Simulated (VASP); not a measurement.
# InSe: structure and properties in VASP

Wanted: the relaxed cell of InSe and its properties. The steps: full relaxation (PBEsol + D3(BJ)), second relaxation, single point with fields (PBEsol + D3(BJ)), band structure (PBEsol + D3(BJ)), density of states (PBEsol + D3(BJ)), zone-centre phonons (PBEsol + D3(BJ)), independent-particle dielectric function (PBEsol + D3(BJ)), band structure (PBEsol + D3(BJ) + SOC), band structure (HSE06) and band structure (TB-mBJ). The start is a cell from a database of measured crystal structures.

Main program and level: VASP 6.6.1; PBEsol with D3(BJ); plane waves and PAW (In_d, Se), in the first sound run; inputs show where later runs differ.

The database entry behind the starting cell differs from later determinations by our own check (c about 1.5 % long), so it need not match the best structure at ambient conditions.

## 1. The structure

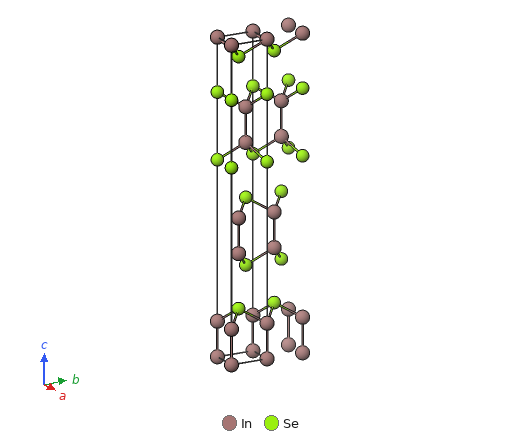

The cell as given, slightly off an axis (indium brown, selenium green). 1×2×1 cells are drawn. This picture shows the conventional cell, with its axes. Bonds to atoms that aren't drawn are left out. Some periodic images of atoms are drawn too.

## 2. Full relaxation (PBEsol + D3(BJ))

Properties are meant for the cell that this level of theory prefers, so cell and atoms are relaxed first (ISIF = 3) until forces and stress are small; EDIFFG sets the threshold. PBEsol restores the gradient expansion of exchange and is tuned for the cells of solids. A dispersion term adds the long-range attraction that semilocal functionals lack. D3 with Becke-Johnson damping keeps a finite attraction at short range.

INCAR

```
SYSTEM = InSe
PREC = Accurate
ENCUT = 400
EDIFF = 1E-06
NELM = 100
ISMEAR = 0
SIGMA = 0.05
LREAL = .FALSE.
ALGO = Normal
GGA = PS
IVDW = 12
NBANDS = 25
LORBIT = 11
LWAVE = .FALSE.
LCHARG = .FALSE.
KPAR = 4
IBRION = 2
NSW = 60
ISIF = 3
EDIFFG = -0.01
```

POSCAR

```
InSe
1.0
   -4.0000000000      0.0000000000      0.0000000000
    2.0000000000     -3.4641016152      0.0000000000
    2.0000000000      1.1547005384      8.4400000000
In Se
2 2
Direct
    0.0000000000      0.0000000000      0.0000000000
    0.2228000000      0.1114000000      0.3342000000
    0.2330000000      0.6165000000      0.8495000000
    0.6562000000      0.8281000000      0.4843000000
```

KPOINTS

```
Automatic mesh
0
Gamma
6 6 6
0 0 0
```

Potentials, in the order of the species: In_d and Se (PBE family, release 64).

Launch:

```bash
mpirun -np 4 vasp_std
```

The program printed:

```text
[banner, memory and clock lines left out]
running    4 mpi-ranks, on    1 nodes
 distrk:  each k-point on    1 cores,    4 groups
 distr:  one band on    1 cores,    1 groups

 POSCAR found type information on POSCAR InSe
 POSCAR found :  2 types and       4 ions
|                                                                             |
|               ----> ADVICE to this user running VASP <----                  |
|                                                                             |
|     You enforced a specific xc type in the INCAR file but a different       |
|     [... a line on the potential file left out ...]
|     I HOPE YOU KNOW WHAT YOU ARE DOING!                                     |
|                                                                             |

 LDA part: xc-table for (Slater+PW92), standard interpolation
 POSCAR, INCAR and KPOINTS ok, starting setup
 FFT: planning ... GRIDC
 FFT: planning ... GRID_SOFT
 FFT: planning ... GRID
 WAVECAR not read
 entering main loop
       N       E                     dE             d eps       ncg     rms          rms(c)
DAV:   1     0.303071771778E+03    0.30307E+03   -0.15070E+04  1600   0.139E+03
DAV:   2     0.170581678866E+02   -0.28601E+03   -0.28030E+03  1647   0.358E+02
DAV:   3    -0.148099861522E+02   -0.31868E+02   -0.31269E+02  2094   0.137E+02
DAV:   4    -0.159929003452E+02   -0.11829E+01   -0.11810E+01  1831   0.292E+01
DAV:   5    -0.160482068342E+02   -0.55306E-01   -0.55300E-01  2686   0.562E+00    0.652E+00
DAV:   6    -0.156158798346E+02    0.43233E+00   -0.93220E-01  2183   0.167E+01    0.393E+00
DAV:   7    -0.155845147655E+02    0.31365E-01   -0.34567E-01  2259   0.477E+00    0.110E+00
DAV:   8    -0.155809378395E+02    0.35769E-02   -0.32355E-02  2441   0.209E+00    0.551E-01
DAV:   9    -0.155810448871E+02   -0.10705E-03   -0.47002E-03  1939   0.501E-01    0.136E-01
DAV:  10    -0.155810683097E+02   -0.23423E-04   -0.32175E-04  2216   0.137E-01    0.686E-02
DAV:  11    -0.155811281337E+02   -0.59824E-04   -0.12348E-04  1934   0.109E-01    0.187E-02
DAV:  12    -0.155811241428E+02    0.39909E-05   -0.15517E-05  2553   0.507E-02    0.128E-02
DAV:  13    -0.155811263887E+02   -0.22459E-05   -0.36775E-06  1444   0.114E-02    0.629E-03
DAV:  14    -0.155811268116E+02   -0.42285E-06   -0.13639E-06  1361   0.165E-02
   1 F= -.16737552E+02 E0= -.16737552E+02  d E =-.167376E+02
 curvature:   0.00 expect dE= 0.000E+00 dE for cont linesearch  0.000E+00
 trial: gam= 0.00000 g(F)=  0.952E-02 g(S)=  0.419E-01 ort = 0.000E+00 (trialstep = 0.100E+01)
 search vector abs. value=  0.515E-01
 bond charge predicted
       N       E                     dE             d eps       ncg     rms          rms(c)
DAV:   1    -0.160215279296E+02   -0.44040E+00   -0.14159E+01  1954   0.533E+01    0.466E+00
DAV:   2    -0.156255957519E+02    0.39593E+00   -0.13649E+00  1952   0.203E+01    0.154E+00
DAV:   3    -0.155657019367E+02    0.59894E-01   -0.24520E-01  2352   0.729E+00    0.848E-01
DAV:   4    -0.155641687861E+02    0.15332E-02   -0.20120E-02  1870   0.916E-01    0.452E-01
DAV:   5    -0.155629800697E+02    0.11887E-02   -0.23748E-03  2323   0.870E-01    0.260E-01
DAV:   6    -0.155629080676E+02    0.72002E-04   -0.64145E-04  2222   0.202E-01    0.909E-02
DAV:   7    -0.155629189180E+02   -0.10850E-04   -0.58165E-05  2142   0.668E-02    0.405E-02
DAV:   8    -0.155629204843E+02   -0.15662E-05   -0.82484E-06  1802   0.204E-02    0.110E-02
DAV:   9    -0.155629197022E+02    0.78206E-06   -0.13759E-06  1196   0.141E-02
   2 F= -.16763079E+02 E0= -.16763079E+02  d E =-.255266E-01
[... from here on, the cycles between the ionic steps are left out ...]
   3 F= -.16763115E+02 E0= -.16763115E+02  d E =-.255623E-01
   4 F= -.16767794E+02 E0= -.16767794E+02  d E =-.467939E-02
   5 F= -.16767852E+02 E0= -.16767852E+02  d E =-.473760E-02
   6 F= -.16772441E+02 E0= -.16772441E+02  d E =-.458837E-02
   7 F= -.16776502E+02 E0= -.16776502E+02  d E =-.864980E-02
   8 F= -.16776880E+02 E0= -.16776880E+02  d E =-.902757E-02
   9 F= -.16781012E+02 E0= -.16781012E+02  d E =-.413203E-02
  10 F= -.16781857E+02 E0= -.16781857E+02  d E =-.497735E-02
  11 F= -.16784241E+02 E0= -.16784241E+02  d E =-.238370E-02
  12 F= -.16786118E+02 E0= -.16786118E+02  d E =-.426024E-02
  13 F= -.16786164E+02 E0= -.16786164E+02  d E =-.430642E-02
  14 F= -.16786471E+02 E0= -.16786471E+02  d E =-.306850E-03
  15 F= -.16786531E+02 E0= -.16786531E+02  d E =-.367049E-03
  16 F= -.16786532E+02 E0= -.16786532E+02  d E =-.367838E-03
 curvature:  -0.54 expect dE=-0.118E-04 dE for cont linesearch -0.255E-08
 trial: gam= 0.02320 g(F)=  0.166E-04 g(S)=  0.556E-05 ort =-0.198E-05 (trialstep = 0.644E+00)
 search vector abs. value=  0.225E-04
 bond charge predicted
       N       E                     dE             d eps       ncg     rms          rms(c)
DAV:   1    -0.155502891615E+02    0.20059E-03   -0.11015E-03  2399   0.321E-01    0.285E-02
DAV:   2    -0.155502803710E+02    0.87905E-05   -0.49493E-05  2484   0.916E-02    0.935E-03
DAV:   3    -0.155502786068E+02    0.17642E-05   -0.49687E-06  1718   0.308E-02    0.360E-03
DAV:   4    -0.155502787304E+02   -0.12357E-06   -0.58275E-07   873   0.886E-03
  17 F= -.16786542E+02 E0= -.16786542E+02  d E =-.109038E-04
 trial-energy change:   -0.000011  1 .order   -0.000010   -0.000014   -0.000006
 step:   1.1832(harm=  1.1832)  dis= 0.00086  next Energy=   -16.786545 (dE=-0.131E-04)
 reached required accuracy - stopping structural energy minimisation
```

Run time: 4.2 min. Hardware: 4 MPI ranks of AMD EPYC 7R43, shared host; peak memory 0.92 GiB; 17 min of CPU time.

The logs omit lines about the potential files and the build; timing stands in the text.

From OUTCAR (step 2):

```text
ion  position               nearest neighbor table
   1  0.000  0.000  0.000-   3 2.64   3 2.64   3 2.64   2 2.82
   2  0.223  0.111  0.334-   4 2.63   4 2.63   4 2.63   1 2.82
   3  0.233  0.617  0.849-   1 2.64   1 2.64   1 2.64
   4  0.656  0.828  0.484-   2 2.63   2 2.63   2 2.63

  LATTYP: Found a trigonal (rhomboedric) cell.
 ALAT       =     8.7502533297
 COS(alpha) =     0.8955162542

 Subroutine GETGRP returns: Found  6 space group operations
 (whereof  6 operations were pure point group operations)

The static configuration has the point symmetry C_3v.

 Found     32 irreducible k-points:

   k-points           NKPTS =     32   k-points in BZ     NKDIM =     32   number of bands    NBANDS=     25

   dimension x,y,z NGX =    28 NGY =   28 NGZ =   60
   dimension x,y,z NGXF=    56 NGYF=   56 NGZF=  120

   ENCUT  =  400.0 eV  29.40 Ry    5.42 a.u.   6.52  6.52 14.27*2*pi/ulx,y,z

   NELECT =      38.0000    total number of electrons

 k-points in reciprocal lattice and weights: Automatic mesh
   0.00000000  0.00000000  0.00000000       0.005
   0.16666667  0.00000000 -0.00000000       0.028
   0.33333333 -0.00000000 -0.00000000       0.028
   0.50000000  0.00000000 -0.00000000       0.014
   0.00000000  0.16666667  0.00000000       0.028
   0.16666667  0.16666667  0.00000000       0.056
   0.33333333  0.16666667 -0.00000000       0.056
   0.00000000  0.33333333  0.00000000       0.028
   0.16666667  0.33333333 -0.00000000       0.056
[...]
0.16666667  0.16666667  0.33333333       0.028
   0.00000000  0.00000000  0.50000000       0.005

 Edisp (eV)   -1.23604

 average (electrostatic) potential at core
       1 -96.4225       2 -96.4201       3 -53.4628       4 -53.4643

 E-fermi :   4.8522

 k-point     1 :       0.0000    0.0000    0.0000
  band No.  band energies     occupation
    ...
     15       2.8310      2.00000
     16       3.2216      2.00000
     17       3.2216      2.00000
     18       3.4638      2.00000
     19       3.4638      2.00000
     20       6.6133      0.00000
     21       6.7562      0.00000
     22       8.9812      0.00000
     23       8.9812      0.00000
     24       9.5579      0.00000
    ...

 k-point     2 :       0.1667    0.0000   -0.0000
  band No.  band energies     occupation
    ...
     15       1.7405      2.00000
     16       2.8069      2.00000
     17       2.8203      2.00000
     18       3.2464      2.00000
     19       3.6209      2.00000
     20       6.6644      0.00000
     21       7.3522      0.00000
     22       8.3794      0.00000
     23       9.2138      0.00000
     24       9.3022      0.00000
    ...

 k-point     3 :       0.3333   -0.0000   -0.0000
  band No.  band energies     occupation
    ...
     15       0.5723      2.00000
     16       2.2015      2.00000
     17       2.3181      2.00000
     18       2.8338      2.00000
     19       3.6208      2.00000
     20       6.0124      0.00000
     21       6.4369      0.00000
     22       8.3258      0.00000
     23       8.6631      0.00000
     24       9.0142      0.00000
    ...

 Edisp (eV)   -1.23626

  Total       0.01466     0.01466    -0.01423    -0.00000    -0.00000    -0.00000
  in kB       0.21429     0.21429    -0.20800    -0.00000    -0.00000    -0.00000
  external pressure =        0.07 kB  Pullay stress =        0.00 kB

  energy-cutoff  :      400.00
  volume of cell :      109.63
      direct lattice vectors                 reciprocal lattice vectors
    -3.963115890  0.000000000  0.000000000    -0.252326712 -0.145680895  0.082714082
     1.981557945 -3.432159039 -0.000000000     0.000000000 -0.291361790  0.041357041
     1.981557945  1.144053013  8.059893203     0.000000000 -0.000000000  0.124071123

 POSITION                                       TOTAL-FORCE (eV/Angst)
 -----------------------------------------------------------------------------------
      0.00000     -2.28811      8.03201         0.000000     -0.000000     -0.002379
      0.00000     -0.00000      2.72154        -0.000000     -0.000000     -0.002370
      1.98156     -1.14405      6.74027         0.000000      0.000000      0.007982
      0.00000     -2.28811      4.00997        -0.000000     -0.000000     -0.003233
 -----------------------------------------------------------------------------------
    total drift:                                0.000016      0.000010      0.000129

  FREE ENERGIE OF THE ION-ELECTRON SYSTEM (eV)
  ---------------------------------------------------
  free  energy   TOTEN  =       -16.7865424761 eV

  energy  without entropy=      -16.7865424675  energy(sigma->0) =      -16.78654247

 reached required accuracy - stopping structural energy minimisation

 total charge
# of ion       s       p       d       tot
------------------------------------------
    1        0.860   0.695   9.887  11.443
    2        0.860   0.699   9.887  11.446
    3        1.478   2.329   0.026   3.833
    4        1.477   2.331   0.027   3.835
--------------------------------------------------
tot          4.676   6.054  19.828  30.558

[... 3 further parts left out ...]
```

CONTCAR:

```
InSe
   1.00000000000000
    -3.9631158903340036    0.0000000000000000    0.0000000000000000
     1.9815579451670018   -3.4321590392315069   -0.0000000000000000
     1.9815579451670018    1.1440530130771691    8.0598932025407084
  In              Se
     2     2
Direct
     0.9976936643057036    0.9988468321528520    0.9965404964585556
     0.2251099245363650    0.1125549622681861    0.3376648868045513
     0.2241818392188369    0.6120909196094220    0.8362727588282587
     0.6650145719390892    0.8325072859695447    0.4975218579086336
```

The gap is read on the k-mesh alone, so it is an upper bound where the band edges lie off the mesh. The PAW data sets were made with PBE, which is usual practice but a small mismatch for other functionals. The run keeps the 6 symmetry operations of its start, so it cannot find a distortion of lower symmetry.

The steps of the relaxation:

```csv
step,energy less that of the first step (eV),largest force (eV/Å),pressure (GPa),volume (Å³)
1,0.0000,0.3075,-1.38,116.95
2,-0.0255,0.2724,0.29,112.74
3,-0.0256,0.2663,0.23,112.88
4,-0.0302,0.1432,-0.13,112.85
5,-0.0303,0.1751,-0.17,112.84
6,-0.0349,0.1464,-0.18,112.31
7,-0.0389,0.0743,-0.14,110.72
8,-0.0393,0.0893,-0.15,111.08
9,-0.0435,0.0480,0.26,109.95
10,-0.0443,0.0845,0.57,109.16
11,-0.0467,0.0557,0.42,109.23
12,-0.0486,0.0649,0.17,109.34
13,-0.0486,0.0740,0.11,109.36
14,-0.0489,0.0348,0.03,109.53
15,-0.0490,0.0151,-0.01,109.64
16,-0.0490,0.0149,-0.01,109.65
17,-0.0490,0.0080,0.01,109.63
```

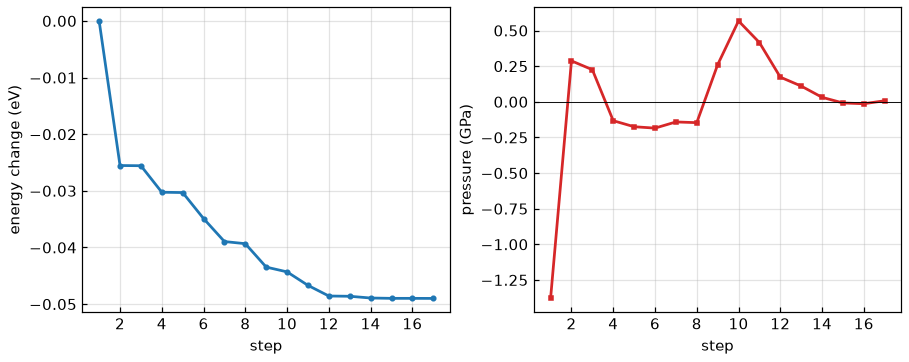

Energy and pressure along the relaxation.

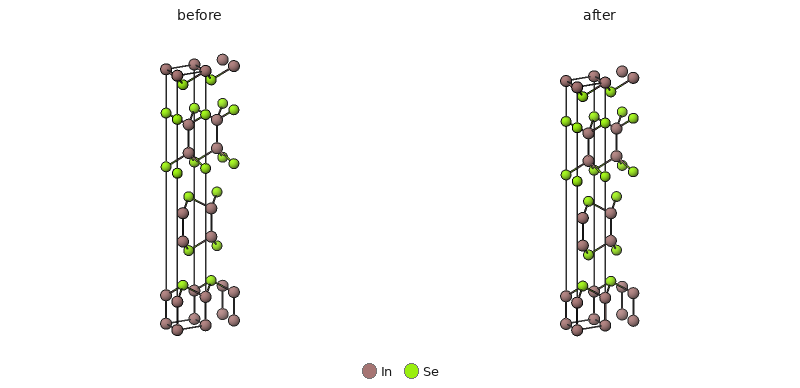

Before and after, at one scale. Bonds to atoms that aren't drawn are left out.

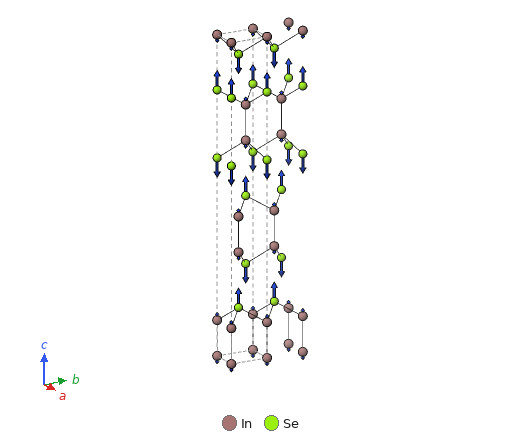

Displacements in the relaxation, exaggerated, measured against the changing cell; the longest in the cell stands for 0.11 Å. Bonds to atoms that aren't drawn are left out. 1×2×1 conventional cells are drawn. Some periodic images of atoms are drawn too.

```csv
"conventional cell, symmetrised",before,after,change
a (Å),4.000,3.963,-0.9 %
b (Å),4.000,3.963,-0.9 %
c (Å),25.320,24.180,-4.5 %
volume (Å³/atom),29.24,27.41,-6.3 %
```

The atoms that moved most (Å, as changes of fractional coordinates times the final cell):

```csv
atom,dx,dy,dz,length
Se3,0.000,0.000,-0.107,0.107
Se4,0.000,0.000,0.107,0.107
In2,0.000,0.000,0.028,0.028
In1,0.000,0.000,-0.028,0.028
```

The relaxed structure:

```
In Se
1.0
    -3.96312    0.00000    0.00000
     1.98156   -3.43216    0.00000
     1.98156    1.14405    8.05989
In Se
2 2
Direct
  0.99769 0.99885 0.99654
  0.22511 0.11255 0.33766
  0.22418 0.61209 0.83627
  0.66501 0.83251 0.49752
```

This step gave:

```
electrons                       : 38
bands                           : 25
irreducible k-points            : 32
symmetry operations             : 6
free energy (TOTEN)             : -16.79 eV
Fermi energy                    : 4.852 eV
pressure                        : 0.007353 GPa
metallic                        : no
valence top at k                : 0, 0, 0.5
conduction bottom at k          : 0, 0, 0.5
least direct gap at k           : 0, 0, 0.5
SCF cycles over all ionic steps : 114
gap on the k-mesh               : 0.3212 eV
least direct gap on the k-mesh  : 0.3212 eV
```

It ends with a largest force of 0.008 eV/Å and a pressure of 0.01 GPa. The volume lies -6.3 % from that of the database's start, which holds the thermal and zero-point expansion of its experiment.

(Part 1 of 6 ends here.)

[Lines on the potential files, build, host, timing and source positions are cut from VASP's logs without a mark.]

[Logs are printed without paths, hosts, clocks, repeated set-up lines and the standing remarks that a program may print on its own settings, such as how far it seeks lower states.]

[Hosts, paths, dates, database ids (printed as entryN), source tags and the programs' standing remarks are cut or masked in the printed files.]

[A measured line is paired with the nearest computed mode of its activity, which favours agreement.]

[In band tables of VASP the shares of atoms and orbitals are scaled to a sum of 1 inside the atoms' spheres.]
